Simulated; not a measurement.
# The band structure of Cu₃N

Cu₃N, cubic, space group Pm3̄m (No. 221), with a = 3.807 Å. These bands were calculated with the PBE functional (a plane-wave cutoff of 420 eV and 6 × 6 × 6 k-points). Dots are the computed points. Zero is the top of the valence band.

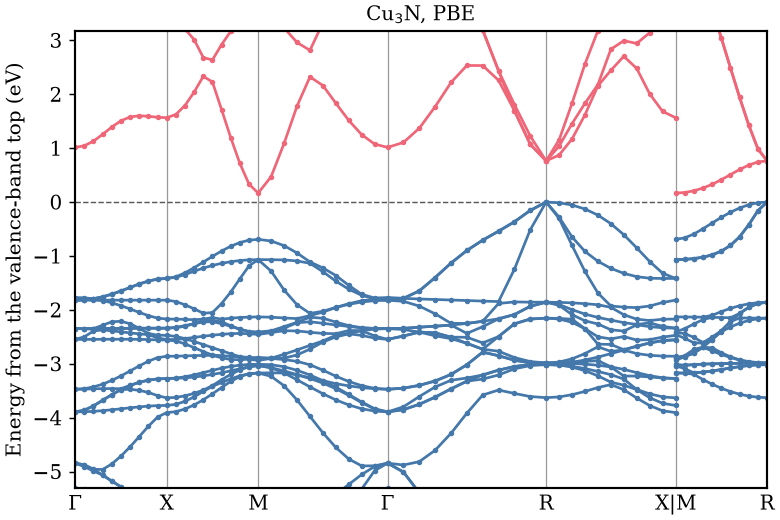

On the lines shown, the highest filled state is at R, the lowest empty one at M. The gap between them is 0.17 eV and indirect; the smallest vertical gap is 0.70 eV, between M and R (about 50 % of the way from M). Gaps from PBE tend to fall short of measured ones, often by a third or more.

| point | highest filled (eV) | lowest empty (eV) | difference (eV) |
| --- | --- | --- | --- |
| Γ | −1.77 | 1.01 | 2.79 |
| X | −1.42 | 1.57 | 2.98 |
| M | −0.69 | 0.17 | 0.86 |
| R | 0.00 | 0.76 | 0.76 |

The run (SCF and bands, PBE, Cu3N, 4 atoms, k-mesh 6×6×6, cutoff 420 eV) took 1.6 s on 4 threads of Intel Xeon Platinum 8488C (Sapphire Rapids), shared host.
